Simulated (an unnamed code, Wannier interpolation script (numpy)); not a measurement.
**MnSe: Hall response under strain**

How sensitive is the Hall response of MnSe to the lattice?

Program: the unnamed code. Level of theory: PBE, plane waves, spinors with spin–orbit coupling; Wannier interpolation. Results are calculated unless marked as measured.

The database entry behind the starting cell is an old determination (1938), so it need not match the best structure at ambient conditions.

**1. The starting structure**

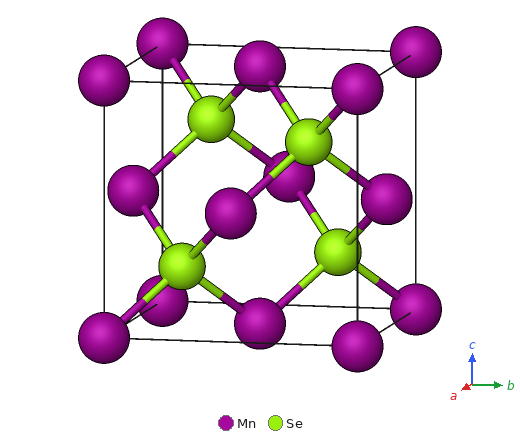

Start, viewed slightly off an axis; manganese purple, selenium green. This picture shows the conventional cell, with its axes. Bonds to atoms that aren't drawn are left out. Some periodic images of atoms are drawn too.

The cell is taken from the Crystallography Open Database. 

**2. The state with spin–orbit coupling, the unnamed code**

Without spin–orbit coupling the anomalous Hall conductivity of a collinear magnet vanishes, so the run uses two-component states. It also sets the energy scale for the windows of the Wannier step. With the coupling on, the direction of the moments lowers the symmetry and decides which components may be finite. A path through the zone is solved too, as a test for the model.

Starting order: parallel moments, majority spin along (0.00, 1.00, 0.00).

The input, input.yaml:

```yaml
crystal:
  lattice:
    - [0.0, 2.91, 2.91]
    - [2.91, 0.0, 2.91]
    - [2.91, 2.91, 0.0]
  atoms:
    - { symbol: Mn, position: [0.0, 0.0, 0.0], spin: 4.5, spin_axis: [0.0, 1.0, 0.0] }
    - { symbol: Se, position: [0.25, 0.25, 0.25] }
kpoints:
  mp_grid: { grid: [6, 6, 6] }
  band_path:
    path:
      - [0.0, 0.0, 0.0]
      - [-0.5, -0.5, 0.0]
      - [-0.375, -0.375, 0.25]
      - [-0.375, 0.0, 0.375]
      - [0.0, 0.0, 0.0]
      - [0.0, 0.0, 0.5]
    npoints: 15
scf:
  occupations: { method: fermi_dirac, width: 0.05 }
  n_extra_bands: 9
  max_iter: 120
hamiltonian:
  xc: pbe
  pseudopotentials: { kind: nc_fr }
magnetization:
  noncollinear: true
  spin_orbit: true
basis:
  ecutwfc: 1040.0
output:
  write_bands: true
  eigenvalues: true
checkpoint:
  write: ck
```

Command:

```console
$ dft run input.yaml --threads 2 --pin off --max-ram 5120MiB --backend cpu --events-out ev --progress --plain --runs-dir out
```

Numbers of over 12 decimals in the logs are rounded to 6 here.

Output:

```text
Warning: basis.ecutwfc = 1040 eV is below the records' recommended 1306.14654 eV, and the density's cutoff is lower with it unless basis.ecutrho_ratio is high enough to keep the records' density cutoff: compare with a run at a higher cutoff
scf.n_extra_bands = 9 over 31 filled bands (N_el = 31.0): the run solves 40 bands
Engine: dft, aarch64-unknown-linux-gnu
Pseudopotentials: kind: nc_fr
[...]
k-point 0: bands = [... 27 lower, 5.7148, 8.7683, 8.8591, 8.9434, 9.2588, 9.4466, 9.4496, 10.2198, ... 5 higher]
  k-point 1: bands = [... 27 lower, 5.6956, 7.4173, 8.5303, 8.6257, 9.3949, 9.4079, 10.4816, 10.5369, ... 5 higher]
  k-point 2: bands = [... 27 lower, 5.7165, 6.0279, 8.0230, 8.1080, 9.4211, 9.4408, 9.8332, 10.9115, ... 5 higher]
  k-point 40: bands = [... 27 lower, 5.3850, 5.4703, 5.9140, 6.5793, 8.6607, 9.2088, 9.7155, 9.9490, ... 5 higher]
[key lines of the parts left out:]
SCF converged after 11 iterations
Magnetization: |M| = 4.9281 μB,  M = (+0.0000, +4.9281, +0.0000) μB
Free energy (F): -6262.547176 eV
Fermi energy:    8.634424 eV
```

Run time: 67 s. Hardware: 2 threads of Arm Neoverse V1, shared host; peak memory 0.79 GiB.

Numbers from this step:

| Property | Result |
| --- | --- |
| Fermi energy | 8.634 eV |
| magnetization | 4.928 μB |

The run ends ferromagnetic, in the typed pattern.

The cutoff lies under the one recommended for these potentials, to save time; total energies need not be converged at it.

**3. The Wannier set**

The dense sums are done on a tight-binding model made from this coarse mesh. The frozen window covers the Fermi energy, where the model has to be best; the outer window reaches high to give the trial orbitals states to project on.

Trial orbitals: Mn 4s, Mn 3d, Se 4s and Se 4p (20 spinor functions). The windows are counted from the Fermi energy of the run before: outer to 10.3 eV above it, frozen to 2.5 eV.

input.yaml, the sections that differ from step 2:

```yaml
kpoints:
  mp_grid: { grid: [6, 6, 6] }
checkpoint:
  read: ck
  post_process_only: true
output:
  wannier:
    kmesh: [4, 4, 4]
    projections:
      - { species: Mn, l: s, shell: 4 }
      - { species: Mn, l: d, shell: 3 }
      - { species: Se, l: s, shell: 4 }
      - { species: Se, l: p, shell: 4 }
    seedname: w
    disentanglement: { window: [-5.51, 18.96], frozen_window: [-5.51, 11.16] }
# crystal, scf, hamiltonian, magnetization, basis: as in step 2
```

Output:

```text
[...]
Crystal: 2 atoms, lattice volume = 49.284 Å³
Basis set: ecut = 1040 eV, 3719 PW (Γ)
Bands: 40, of which v1, the nominal top of the filled ones, is band 31 counted from 1 (30 counted from 0)
Symmetry: 4 space group operations + 4 with time reversal
[...]
k-points: 41 of 216 (time reversal used)
Projection manifold: j_resolved (fully-relativistic pseudo-atomic orbitals)
[...]
--- Band table (eV; the first three rows and the last of 41) ---
  k-point 0: bands = [... 27 lower, 5.7148, 8.7683, 8.8591, 8.9434, 9.2588, 9.4466, 9.4496, 10.2198, ... 5 higher]
  k-point 1: bands = [... 27 lower, 5.6956, 7.4173, 8.5303, 8.6257, 9.3949, 9.4079, 10.4816, 10.5369, ... 5 higher]
  k-point 2: bands = [... 27 lower, 5.7165, 6.0279, 8.0230, 8.1080, 9.4211, 9.4408, 9.8332, 10.9115, ... 5 higher]
  k-point 40: bands = [... 27 lower, 5.3850, 5.4703, 5.9140, 6.5793, 8.6607, 9.2088, 9.7155, 9.9490, ... 5 higher]
[key lines of the parts left out:]
Magnetization: |M| = 4.9281 μB,  M = (+0.0000, +4.9281, -0.0000) μB
Free energy (F): -6262.547176 eV
Fermi energy:    8.634424 eV
```

Wall time 62 s (2 threads); peak memory 0.71 GiB; 2.1 min of CPU time.

The run warns that some states missed the solver's threshold; the test on the path below shows whether that reached the model.

The run wrote the overlaps, projections and energies for the next step.

**4. Sums over the zone**

The Berry curvature peaks sharply where spin–orbit coupling splits states near the Fermi energy, so the sum is repeated on finer meshes, and a temperature smooths the occupation step.

A script picks the subspace from the projections, lowers the spread by a short descent, and takes spin and orbital operators from the orthonormalised projections. Pairs of states closer than 0.02 eV are damped in the spin and orbital sums (the key broadening serves the optics alone). Meshes are rounded to multiples of the Wannier mesh, and the results are averaged over the point group, which imposes its zeros and equalities. The tops of the windows are set anew from the energies on the Wannier mesh. Vectors are given as (σ_yz, σ_zx, σ_xy). The axis is that of the majority spin, which the programs print as a positive magnetization (up less down electrons); the magnetic moment of electrons points against their spin, so papers that count along it give the other sign.

The input, berry.in:

```
seed = w
model = projections
fermi_energy = 8.63442
temperature = 300
threads = 2
electrons = 13
moments = -0.000 4.081 -0.000  0.000 0.177 0.000
meshes = 20 20 20  40 40 40  64 64 64
reduce_mesh = true
outer_window = -5.51 18.37
frozen_window = -5.51 11.56
subspace_iterations = 15
spread_steps = 150
start = atomic
broadening = 0.1
plane = -0.5 -0.0 -0.5  1 0 0  0 0 1
plane_points = 61
node_window = 0.2
node_mesh = 14
tight_binding_limit = true
bands_file = bands.tsv
path = 0 0 0  -0.5 -0.5 0  -0.375 -0.375 0.25  -0.375 -0 0.375  0 0 0  0 0 0.5
check_window = 1.5
```

Command:

```console
$ python berry.py berry.in
```

Output:

```text
Wannier interpolation of Berry-phase quantities

 bands 47, functions 20, k-points 64 (4 4 4), neighbours 8
 states in the outer window: 23 to 28; frozen: 17 to 19
 subspace: Omega_I = 23.9142 A^2 after 15 iterations; least singular value of the projections 8.28e-11; spread descent 150 steps; share on the trial orbitals 0.9790
 total spread 32.0569 A^2
   n      centre (A)                     spread (A^2)
   1   -0.0024    0.0002    0.0001     4.2944
   2    0.0037    0.0010    0.0017     4.5966
   3    0.0000    0.0000    0.0000     0.8016
   4    0.0000    0.0000    0.0000     0.8010
   5    0.0002   -0.0001    0.0001     0.8598
   6   -0.0002   -0.0001    0.0001     0.8596
[...]
sums are averaged over 8 operations of the point group (4 with time reversal)
 Fermi level of the model for 13 electrons at 300 K: 8.6477 eV (+13 meV from the typed one)

 bands on the path within 1.5 eV of the Fermi level: miss against the run's own, r.m.s. 26.4 meV, largest 218 meV (715 levels)
 model ready after 7 s

 anomalous Hall conductivity at the Fermi level (S/cm)
   mesh            T = 0: yz          zx          xy    |  T: yz          zx          xy       seconds   points summed
   20   20   20          0.0       -11.9         0.0  |         0.0       -35.6         0.0       2.9      8000
   40   40   40          0.0       -16.5         0.0  |         0.0       -37.5         0.0       3.7     10112
   64   64   64          0.0       -20.1         0.0  |         0.0       -29.0         0.0      13.3     37696
 mesh 20 20 20: spin Hall z:xy x:yz y:zx       3.6       0.3      17.3; orbital     -71.2      -5.8     -20.5; Nernst   0.000   0.269   0.000
 mesh 40 40 40: spin Hall z:xy x:yz y:zx       3.0      -0.6      15.0; orbital     -72.2      -0.7     -19.4; Nernst   0.000   0.626   0.000
 mesh 64 64 64: spin Hall z:xy x:yz y:zx       3.0      -0.4      14.8; orbital     -71.1      -0.5     -18.7; Nernst   0.000   0.308   0.000
 without the off-diagonal position elements, mesh 40 40 40, at T:         0.0       -39.1         0.0
 largest part removed by the averaging on the shifted mesh 20 20 20 (noise of model and mesh): ahc 1, shc 1, ohc 13

 at the Fermi level, T = 300 K: states below 13.000, density of states 0.907 /eV a cell
 anomalous Nernst conductivity yz zx xy (A/(m K)):     0.000     0.308     0.000
 plasma energies xx yy zz (eV):    1.075    1.087    1.075
 spin moment of the model (muB):    0.000    4.885    0.000
 orbital moment about the atoms (muB):   0.0000   0.0182   0.0000
 spin Hall conductivity ((hbar/e) S/cm); rows current, columns field
   x         0.0        0.0        0.0
             0.0        0.0       -0.4
             0.0       -3.0        0.0
   y         0.0        0.0      -14.8
             0.0        0.0        0.0
            14.8        0.0        0.0
   z         0.0        3.0        0.0
             0.4        0.0        0.0
             0.0        0.0        0.0
 orbital (atom-centred) Hall conductivity ((hbar/e) S/cm); rows current, columns field
   x         0.0        0.0        0.0
             0.0        0.0       -0.5
             0.0       71.1        0.0
   y         0.0        0.0       18.7
             0.0        0.0        0.0
           -18.7        0.0        0.0
   z         0.0      -71.1        0.0
             0.5        0.0        0.0
             0.0        0.0        0.0
 Berry curvature dipole D_ab:   0.0007   0.0000   0.0000   0.0000   0.0000   0.0000   0.0000   0.0000  -0.0007

[...]
curvature map on 61 x 61 points: largest |Omega| x y z (A^2)      127.4      319.7      125.5

 touching points of neighbouring bands within 0.2 eV: 1 found (0 s; the search isn't exhaustive)
    k (fractional)              lower band  E-EF (eV)  Chern number
   0.0258  -0.0002   0.0256       11       0.103       -1

 done after 30 s
```

It took 31 s on 2 threads; peak memory 0.14 GiB; 55 s of CPU time.

The model follows the run's bands within 1.5 eV of the Fermi energy to 26 meV r.m.s. and 218 meV at worst, inside the 50 and 400 meV that were set as limits.

On the meshes from coarse to fine the Hall conductivity along the spin axis at 300 K reads -36, -38 and -29 S/cm. The value is small, and the last step changes it by about 9.

On the meshes from coarse to fine the spin Hall component y:zx at 300 K reads 17, 15 and 15 (hbar/e) S/cm. The value is small.

T = 300 K, mesh [64, 64, 64]. The anomalous Hall conductivity, zx by shift of the Fermi energy, zero at the neutral filling:

```csv
shift of the Fermi energy (eV),"anomalous Hall conductivity, zx (S/cm)"
-1.50,-141
-1.25,-231
-1.00,-381
-0.75,-79.4
-0.50,3.5
-0.25,7.2
0.00,-29.0
0.25,-84.3
0.50,-194
0.75,-527
1.00,442
1.25,93.2
1.50,187
```

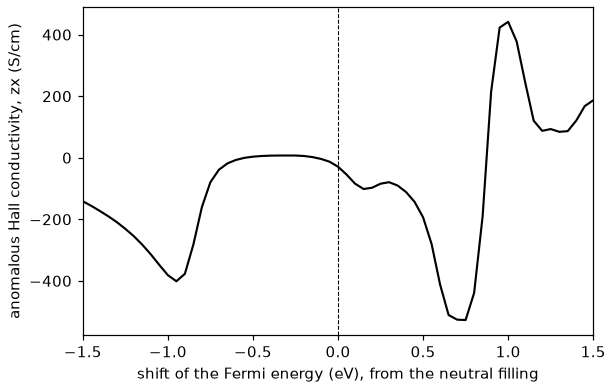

Anomalous Hall conductivity, zx, plotted against shift of the Fermi energy.

T = 300 K, mesh [64, 64, 64]. Spin Hall conductivity, y:zx against shift of the Fermi energy, zero at the neutral filling:

```
shift of the Fermi energy (eV)  spin Hall conductivity, y:zx ((hbar/e) S/cm)
                         -1.50                                          69.7
                         -1.25                                           114
                         -1.00                                           185
                         -0.75                                          47.1
                         -0.50                                             8
                         -0.25                                           5.2
                          0.00                                          14.8
                          0.25                                           -12
                          0.50                                         -85.6
                          0.75                                          -202
                          1.00                                           187
                          1.25                                          48.5
                          1.50                                          92.3
```

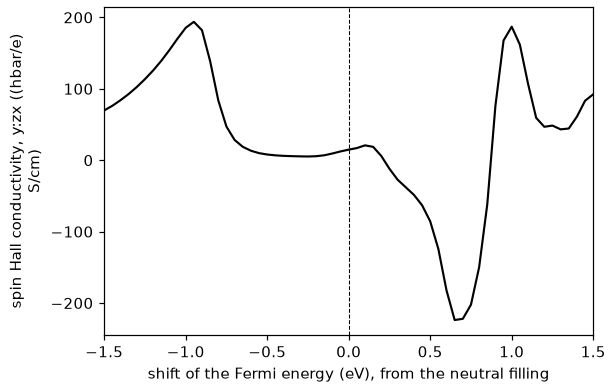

Spin Hall conductivity, y:zx against shift of the Fermi energy.

**5. The state with spin–orbit coupling, the unnamed code**

The cell is changed (volume strain -0.060, counted from the unstrained cell), and the chain is run anew.

Starting order: parallel moments, majority spin along (0.00, 1.00, 0.00).

The cell differs from the one that the last finished run ended in (a 4.115 → 4.031 Å, b 4.115 → 4.031 Å, c 4.115 → 4.031 Å).

input.yaml, the sections that differ from step 3:

```yaml
crystal:
  lattice:
    - [0.0, 2.85059558, 2.85059558]
    - [2.85059558, 0.0, 2.85059558]
    - [2.85059558, 2.85059558, 0.0]
  atoms:
    - { symbol: Mn, position: [0.0, 0.0, 0.0], spin: 4.5, spin_axis: [0.0, 1.0, 0.0] }
    - { symbol: Se, position: [0.25, 0.25, 0.25] }
kpoints:
  mp_grid: { grid: [6, 6, 6] }
  band_path:
    path:
      - [0.0, 0.0, 0.0]
      - [-0.5, -0.5, 0.0]
      - [-0.375, -0.375, 0.25]
      - [-0.375, 0.0, 0.375]
      - [0.0, 0.0, 0.0]
      - [0.0, 0.0, 0.5]
    npoints: 15
output:
  write_bands: true
  eigenvalues: true
checkpoint:
  write: ck
# scf, hamiltonian, magnetization, basis: as in step 3
```

Command:

```console
$ dft run input.yaml --threads 2 --pin off --max-ram 5120MiB --backend cpu --events-out ev --progress --plain --runs-dir out
```

Output:

```text
[...]
Crystal: 2 atoms, lattice volume = 46.327 Å³
Basis set: ecut = 1040 eV, 3527 PW (Γ)
Bands: 40, of which v1, the nominal top of the filled ones, is band 31 counted from 1 (30 counted from 0)
Symmetry: 4 space group operations + 4 with time reversal
[...]
k-points: 41 of 216 (time reversal used)
[...]
k-point 0: bands = [... 27 lower, 6.2967, 9.8116, 9.9018, 9.9809, 10.1909, 10.1982, 10.3189, 11.1780, ... 5 higher]
  k-point 1: bands = [... 27 lower, 6.2839, 8.4150, 9.5468, 9.6399, 10.1322, 10.1454, 11.4253, 11.5412, ... 5 higher]
  k-point 2: bands = [... 27 lower, 6.3159, 6.9600, 8.9885, 9.0709, 10.1574, 10.1772, 10.5903, 11.7807, ... 5 higher]
  k-point 40: bands = [... 27 lower, 6.1797, 6.3314, 6.7965, 7.4750, 9.2624, 9.9244, 10.4963, 10.7143, ... 5 higher]
[key lines of the parts left out:]
SCF converged after 11 iterations
Magnetization: |M| = 4.7433 μB,  M = (-0.0000, +4.7433, -0.0000) μB
Free energy (F): -6262.461497 eV
Fermi energy:    9.365326 eV
```

Run time: 61 s. Hardware: 2 threads; peak memory 0.76 GiB.

Numbers from this step:

* Fermi energy: 9.365 eV
* magnetization: 4.743 μB

The run ends ferromagnetic, in the typed pattern.

**6. Wannier functions**

The Wannier step is made anew for this run.

Trial orbitals: Mn 4s, Mn 3d, Se 4s and Se 4p (20 spinor functions). The windows are counted from the Fermi energy of the run before: outer to 10.6 eV above it, frozen to 2.7 eV.

input.yaml, the sections that differ from step 5:

```yaml
kpoints:
  mp_grid: { grid: [6, 6, 6] }
checkpoint:
  read: ck
  post_process_only: true
output:
  wannier:
    kmesh: [4, 4, 4]
    projections:
      - { species: Mn, l: s, shell: 4 }
      - { species: Mn, l: d, shell: 3 }
      - { species: Se, l: s, shell: 4 }
      - { species: Se, l: p, shell: 4 }
    seedname: w
    disentanglement:
      window: [-5.04, 19.97]
      frozen_window: [-5.04, 12.09]
      conv_tol: 1.0e-07
      mix: 1.0
    minimise: true
    conv_tol: 1.0e-05
    max_iter: 1500
    write_tb: true
    ahc: { kmesh: [16, 16, 16], sigma_tolerance_s_per_cm: 50.0 }
# crystal, scf, hamiltonian, magnetization, basis: as in step 5
```

Output:

```text
[...]
Crystal: 2 atoms, lattice volume = 46.327 Å³
Basis set: ecut = 1040 eV, 3527 PW (Γ)
Bands: 40, of which v1, the nominal top of the filled ones, is band 31 counted from 1 (30 counted from 0)
Symmetry: 4 space group operations + 4 with time reversal
[...]
k-points: 41 of 216 (time reversal used)
Projection manifold: j_resolved (fully-relativistic pseudo-atomic orbitals)
[...]
WARN: <dir> 106 periodic images of 106 elements of H(R) lie 4.88e-4 to 1.95e-3 Å beyond their element's nearest image, near the 9.77e-4 Å window within which an element is shared among its images; whether they share it moves the interpolated H(k) by 2.8e-2 eV (Frobenius norm, root mean square over the Brillouin zone); at the model's own mesh points H(k) does not change
[key lines of the parts left out:]
Magnetization: |M| = 4.7433 μB,  M = (-0.0000, +4.7433, +0.0000) μB
Free energy (F): -6262.461497 eV
Fermi energy:    9.365326 eV
```

The job ended after 69 s (2 threads; peak memory 0.68 GiB; 2.3 min of CPU time).

Numbers from this step:

```yaml
gauge_invariant_spread: 22.18 Å²
total_spread: 26.52 Å²
line_searches_of_the_spread: 66
subspace_iterations: 58
mean_miss_of_frozen_states_between_mesh_points: 0.007212 eV
```

The run warns that some states missed the solver's threshold; the test on the path below shows whether that reached the model.

(Continued in part 2 of 2.)

[Logs and program files are shortened in this print: banners, set-up blocks, solver, clock and traceback lines can be left out without a mark of their own.]

[Logs are printed without paths, hosts, clocks, repeated set-up lines and the standing remarks that a program may print on its own settings, such as how far it seeks lower states.]

[Hosts, paths, dates, database ids (printed as entryN), source tags and the programs' standing remarks are cut or masked in the printed files.]

[Where a cell is said to come from a database of computed structures, the database is the Materials Project.]

[Lattice constants of own cells that a recipe calls measured were typed without a cited source.]
